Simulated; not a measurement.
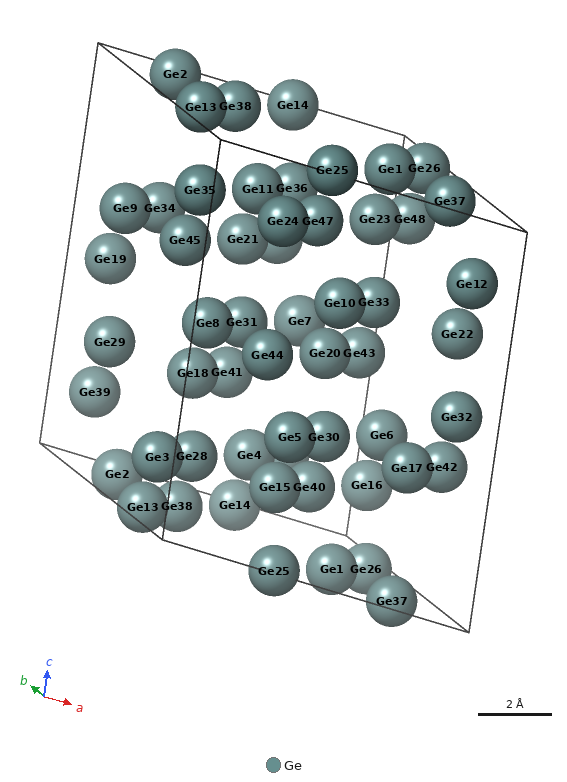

The input geometry (spheres-only view of the cell of the calculation, seen slightly off an axis; atoms are numbered from 1 in the order of the input). An atom can appear more than once, as a periodic image.

## Single-point calculation of Ge (part 1 of 2)

- system: Ge (P6₃/mmc, 48 atoms in the cell)
- method: DFT PBE, scalar-relativistic, plane waves, PAW, no spin polarisation

The structure derives from a Materials Project entry. Figures and captions count atoms from 1; the log counts them from 0 in places.

Input file
```yaml
crystal:
  lattice:
    - [-5.996379, 3.462011, 6.599378]
    - [5.996379, -3.462011, 6.599378]
    - [5.996379, 10.386033, -6.599378]
  atoms:
    - { symbol: Ge, position: [0.698117, 0.364784, 0.0] }
    - { symbol: Ge, position: [0.198117, 0.864784, 0.0] }
    - { symbol: Ge, position: [0.03145, 0.198117, 0.166667] }
    - { symbol: Ge, position: [0.53145, 0.698117, 0.166667] }
    - { symbol: Ge, position: [0.364784, 0.031451, 0.333333] }
    - { symbol: Ge, position: [0.864784, 0.531451, 0.333333] }
    - { symbol: Ge, position: [0.698117, 0.864784, 0.5] }
    - { symbol: Ge, position: [0.198117, 0.364784, 0.5] }
    - { symbol: Ge, position: [0.03145, 0.698117, 0.666667] }
    - { symbol: Ge, position: [0.53145, 0.198117, 0.666667] }
    - { symbol: Ge, position: [0.364784, 0.531451, 0.833333] }
    - { symbol: Ge, position: [0.864784, 0.031451, 0.833333] }
    - { symbol: Ge, position: [0.114784, 0.448117, 0.0] }
    - { symbol: Ge, position: [0.614784, 0.948117, 0.0] }
    - { symbol: Ge, position: [0.448117, 0.28145, 0.166667] }
    - { symbol: Ge, position: [0.948117, 0.78145, 0.166667] }
    - { symbol: Ge, position: [0.781451, 0.114784, 0.333333] }
    - { symbol: Ge, position: [0.281451, 0.614784, 0.333333] }
    - { symbol: Ge, position: [0.114784, 0.948117, 0.5] }
    - { symbol: Ge, position: [0.614784, 0.448117, 0.5] }
    - { symbol: Ge, position: [0.448117, 0.78145, 0.666667] }
    - { symbol: Ge, position: [0.948117, 0.28145, 0.666667] }
    - { symbol: Ge, position: [0.781451, 0.614784, 0.833333] }
    - { symbol: Ge, position: [0.281451, 0.114784, 0.833333] }
    - { symbol: Ge, position: [0.385216, 0.051883, 0.0] }
    - { symbol: Ge, position: [0.885216, 0.551883, 0.0] }
    - { symbol: Ge, position: [0.718549, 0.885216, 0.166667] }
    - { symbol: Ge, position: [0.218549, 0.385216, 0.166667] }
    - { symbol: Ge, position: [0.051883, 0.71855, 0.333333] }
    - { symbol: Ge, position: [0.551883, 0.21855, 0.333333] }
    - { symbol: Ge, position: [0.385216, 0.551883, 0.5] }
    - { symbol: Ge, position: [0.885216, 0.051883, 0.5] }
    - { symbol: Ge, position: [0.718549, 0.385216, 0.666667] }
    - { symbol: Ge, position: [0.218549, 0.885216, 0.666667] }
    - { symbol: Ge, position: [0.051883, 0.21855, 0.833333] }
    - { symbol: Ge, position: [0.551883, 0.71855, 0.833333] }
    - { symbol: Ge, position: [0.801883, 0.135216, 0.0] }
    - { symbol: Ge, position: [0.301883, 0.635216, 0.0] }
    - { symbol: Ge, position: [0.135216, 0.968549, 0.166667] }
    - { symbol: Ge, position: [0.635216, 0.468549, 0.166667] }
    - { symbol: Ge, position: [0.46855, 0.801883, 0.333333] }
    - { symbol: Ge, position: [0.96855, 0.301883, 0.333333] }
    - { symbol: Ge, position: [0.801883, 0.635216, 0.5] }
    - { symbol: Ge, position: [0.301883, 0.135216, 0.5] }
    - { symbol: Ge, position: [0.135216, 0.468549, 0.666667] }
    - { symbol: Ge, position: [0.635216, 0.968549, 0.666667] }
    - { symbol: Ge, position: [0.46855, 0.301883, 0.833333] }
    - { symbol: Ge, position: [0.96855, 0.801883, 0.833333] }
basis:
  ecutwfc: 420
  fft_grid_basis: typed
kpoints:
  mp_grid: { grid: [2, 2, 2] }
hamiltonian:
  xc: pbe
  pseudopotentials: { kind: paw }
scf:
  occupations: { method: gaussian, width: 0.05 }
output:
  forces: true
  stress: false
  eigenvalues: true
  bader: false
  write_density: true
  volumetric_format: npy
```

Hardware: 8 threads of Intel Xeon (Granite Rapids), 32 GiB of memory available, shared host.

Run as:
```bash
dft run input.yaml --threads 8 --pin off --max-ram 16384MiB --backend cpu --events-out ev --progress --plain --runs-dir out
```

What the program printed
```
Warning: the atoms were moved onto the symmetric positions of the space group found under crystal.symmetry.tolerance 1.0e-5 (fractional; no operation is sought that the atoms, as they stand in a round, miss by more than twice it, and no atom is moved by as much as it), and the run uses the moved positions. Before a round's move an operation carried an atom to 1.54e-5 Å from where it should land, the largest such distance. Atom 2 (counting from 0) moved farthest, by 7.72e-6 Å; the longest move in fractions of the cell, of whichever atom, is 0.05 of the tolerance, in 1 round. To run the atoms as typed, lower crystal.symmetry.tolerance until the operations that they miss are no longer found, or set crystal.symmetry.detect: false (a key that needs symmetry detection or time reversal refuses this as the deck is read). The positions used, in the order of the run's atom list: position: [0.698117, 0.364784, 0.0]; position: [0.198117, 0.864784, 0.0]; position: [0.03145033333333334, 0.1981173333333333, 0.16666666666666666]; position: [0.5314503333333334, 0.6981173333333334, 0.16666666666666666]; position: [0.3647836666666667, 0.03145066666666669, 0.3333333333333333]; position: [0.8647836666666666, 0.5314506666666666, 0.3333333333333333]; position: [0.698117, 0.864784, 0.5]; position: [0.198117, 0.364784, 0.5]; position: [0.03145033333333334, 0.6981173333333334, 0.6666666666666666]; position: [0.5314503333333334, 0.1981173333333333, 0.6666666666666666]; position: [0.3647836666666667, 0.5314506666666666, 0.8333333333333334]; position: [0.8647836666666666, 0.03145066666666669, 0.8333333333333334]; position: [0.114784, 0.448117, 0.0]; position: [0.614784, 0.948117, 0.0]; position: [0.4481173333333333, 0.28145033333333336, 0.16666666666666666]; position: [0.9481173333333334, 0.7814503333333334, 0.16666666666666666]; position: [0.7814506666666666, 0.11478366666666666, 0.3333333333333333]; position: [0.2814506666666667, 0.6147836666666666, 0.3333333333333333]; position: [0.114784, 0.948117, 0.5]; position: [0.614784, 0.448117, 0.5]; position: [0.4481173333333333, 0.7814503333333334, 0.6666666666666666]; position: [0.9481173333333334, 0.28145033333333336, 0.6666666666666666]; position: [0.7814506666666666, 0.6147836666666666, 0.8333333333333334]; position: [0.2814506666666667, 0.11478366666666666, 0.8333333333333334]; position: [0.385216, 0.051883, 0.0]; position: [0.885216, 0.551883, 0.0]; position: [0.7185493333333334, 0.8852163333333334, 0.16666666666666666]; position: [0.21854933333333332, 0.3852163333333333, 0.16666666666666666]; position: [0.0518826666666667, 0.7185496666666666, 0.3333333333333333]; position: [0.5518826666666666, 0.21854966666666667, 0.3333333333333333]; position: [0.385216, 0.551883, 0.5]; position: [0.885216, 0.051883, 0.5]; position: [0.7185493333333334, 0.3852163333333333, 0.6666666666666666]; position: [0.21854933333333332, 0.8852163333333334, 0.6666666666666666]; position: [0.0518826666666667, 0.21854966666666667, 0.8333333333333334]; position: [0.5518826666666666, 0.7185496666666666, 0.8333333333333334]; position: [0.801883, 0.135216, 0.0]; position: [0.301883, 0.635216, 0.0]; position: [0.13521633333333333, 0.9685493333333334, 0.16666666666666666]; position: [0.6352163333333334, 0.4685493333333333, 0.16666666666666666]; position: [0.46854966666666664, 0.8018826666666666, 0.3333333333333333]; position: [0.9685496666666666, 0.3018826666666667, 0.3333333333333333]; position: [0.801883, 0.635216, 0.5]; position: [0.301883, 0.135216, 0.5]; position: [0.13521633333333333, 0.4685493333333333, 0.6666666666666666]; position: [0.6352163333333334, 0.9685493333333334, 0.6666666666666666]; position: [0.46854966666666664, 0.3018826666666667, 0.8333333333333334]; position: [0.9685496666666666, 0.8018826666666666, 0.8333333333333334]; The lattice was moved too: crystal.lattice keeps the space group found at crystal.symmetry.tolerance 1.0e-5 only nearly: the operation that it misses by the most changes a squared length by the fraction 1.49e-8. The run uses the lattice that is a stretch of the typed one, with no rotation, onto the one that keeps every operation to a double's rounding (on a very oblique basis the stretch itself rounds by more); the deck's lattice vector that moved farthest moved by 4.47e-8 Å. To run the lattice as typed, set crystal.symmetry.tolerance under 1.49e-8, the least fraction by which an operation that the lattice misses changes a squared length (the same key also sets how far an atom may lie from its image, so lowering it can lose operations that the atoms keep only within it), or set crystal.symmetry.detect: false, as for the atoms. crystal.lattice made exact, in Å and degrees: [[-5.996378987090584, 3.462011022359764, 6.599378], [5.996378987090584, -3.462011022359764, 6.599378], [5.996378961271752, 10.386033022359763, -6.599378]]. Pasted over the deck's crystal.lattice, beside positions in fractional coordinates, it runs the same cell (given as lengths and angles, that cell in the form's own orientation, a rigid turn of the misfit's size from the one run here, for which a checkpoint.post_process_only pass over this run's state can be refused: where this run relaxes nothing, give such a pass this deck's own crystal.lattice, as typed; behind a relaxation, as crystal.lattice, the state's own cell, identity.cell in its checkpoint.json), and a matrix so pasted ends this notice, except on a very skew basis of the lattice, where the rounding of the pasted numbers themselves can read as a misfit: the cell is then moved again, and that move is told again. The lattice as run is in this notice's lattice.as_run_ang field (Run.prep()["deck_notices"] in Python, the deck_notice line of an events file, deck_notices of dft run --dry-run=json, or deck_notices in record.json in the deck's checkpoint.write directory).
Engine: dft, x86_64-unknown-linux-gnu
Pseudopotentials: kind: paw
Pseudopotential: Ge, paw, valence charge 14, recommended cutoff 420 eV (normal), Ge.paw
Functional definition: PBE
  parameter kappa = 0.804
  parameter beta = 0.06672455060314922
  exchange = pbe_x(kappa = kappa, mu = beta*pi^2/3)
  correlation = pbe_c(beta = beta)
Crystal: 48 atoms, lattice volume = 1096.000 Å³
Basis set: ecut = 420 eV, 21365 PW (Γ), exchange–correlation on 128×128×192 points (8 copies of the dense FFT grid, shifted against one another)
Bands: 404, of which v1, the nominal top of the filled ones, is band 336 counted from 1 (335 counted from 0)
Symmetry: 96 space group operations
Space group: P63/mmc (ITA 194), of the structure as read, at distance tolerance 1.0e-4 Å
k-points: 5 of 8
Non-local potential: Ge, projectors of the file, l = 0: 2, l = 1: 2, l = 2: 3, l = 3: 1
PAW form: soft (Blöchl's): semilocal exchange-correlation on the pseudo side does not see the compensation charge
PAW one-centre angular grid: Ge, 590 points (default); XC on 64 Gauss nodes
Initial density: superposition of atomic densities (neutral atoms: chi_scale 0, normalization atom), corrected by the library's trained network
Initial wavefunctions: pseudopotential atomic-orbital guess
Functional: x = pbe(κ = 0.804, μ = 0.2195149727645171), c = pbe(β = 0.06672455060314922)
SCF iter   1: F=—  HF=-206157.851681 eV  |F-HF|=—  |Δ(HF+E_count)|=         —  Δρ=1.24e-3  dr2=1.76e-2  ethr=1.77e-3  ⟨swp⟩=6.0  Hψ=7021  notcnv=0  defer=22
preconditioner: auto → LDOS  [insulator: Δε(μ)=0.118 eV  Ē_g=22.397 eV  σ=0.050 eV  W_gap=0.90  n_scr=300 (ndim 8)  ℏωp=29.1 eV  f_vac=0.073  D(μ)=1.98/eV (n_scr^D=2)  ε∞_Penn≈2.7  β→1.0]
SCF iter   2: F=—  HF=-206157.841799 eV  |F-HF|=—  |Δ(HF+E_count)|=   9.88e-3  Δρ=1.26e-3  dr2=9.38e-3  ethr=2.62e-6  ⟨swp⟩=2.0  Hψ=4035  notcnv=0  defer=83
SCF iter   3: F=—  HF=-206157.830551 eV  |F-HF|=—  |Δ(HF+E_count)|=   1.12e-2  Δρ=1.88e-4  dr2=4.05e-4  ethr=1.40e-6  ⟨swp⟩=2.0  Hψ=3405  notcnv=0  defer=47
automatic band count: iteration 3 solves 389 bands in place of 404: the levels show a gap, and the empty bands left out lie too high to hold charge; the band table lists the bands solved (type scf.n_extra_bands for more)
SCF iter   4: F=—  HF=-206157.830224 eV  |F-HF|=—  |Δ(HF+E_count)|=   3.28e-4  Δρ=4.77e-5  dr2=2.49e-5  ethr=6.03e-8  ⟨swp⟩=2.0  Hψ=3405  notcnv=0  defer=47
SCF iter   5: F=—  HF=-206157.830220 eV  |F-HF|=—  |Δ(HF+E_count)|=   3.44e-6  Δρ=9.63e-6  dr2=9.75e-7  ethr=3.70e-9  ⟨swp⟩=2.0  Hψ=3405  notcnv=0  defer=47
SCF iter   6: F=—  HF=-206157.830220 eV  |F-HF|=—  |Δ(HF+E_count)|=   5.28e-7  Δρ=3.76e-6  dr2=9.52e-8  ethr=1.49e-11  ⟨swp⟩=8.4  Hψ=7295  notcnv=0
SCF iter   7: F=-206157.830219 eV  HF=-206157.830220 eV  |F-HF|=3.84e-9  |Δ(HF+E_count)|=   1.01e-7  Δρ=5.53e-7  dr2=2.12e-9  ethr=1.42e-11  ⟨swp⟩=3.0  Hψ=5325  notcnv=0
SCF 1 converged in 7 iterations: F = -206157.830219 eV  dr2 = 2.12e-9
  greatest PAW one-centre occupation: 0.998 electrons in one spin orbital (limit 2), on the Ge atom at site 47 (counted from 0), in its partial waves of l = 2
SCF converged after 7 iterations
Free energy (F): -206157.830219 eV
Harris-Foulkes:  -206157.830220 eV  (|F-HF|=3.84e-9)
Internal energy: -206157.828128 eV  (E = F + TS)
E sigma→0 (E₀):  -206157.829174 eV
Entropy (-TS):   -0.002092 eV (-0.044 meV/atom)
Fermi energy:    8.562844 eV
--- Per-component energies (eV) ---
  E_band       = -7228.443058
  E_kinetic    = 5351.863830
  E_local      = -119045.611152  (includes V_loc(G=0)·N_el)
  E_nonlocal   = 20088.571402
  E_hartree    = 52248.715485
  E_xc         = -3628.650071
  E_vxc        = -3102.948103  (∫ρ·V_xc dr)
  E_paw        = -96952.031104  (= ΣΔE_a)
  E_vpaw       = -15017.753795  (= ΣTr[D̂ρ^β])
  E_aug_tail   = 0.017356  (compensation charges beyond the density's cutoff)
  E_ewald      = -64220.703873
  E_smearing   = -0.002092  (= −TS)
  E_closure    = 0.000000  (closes the sum)
  Σ components = -206157.830219   (vs F -206157.830219, Δ=0.00e0)
```

Run time: the run behind this (48 atoms in its input) took 14 s of wall time on 8 threads of Intel Xeon 6975P-C (Granite Rapids). The machine was shared, so the time is rough. The program was a development build.
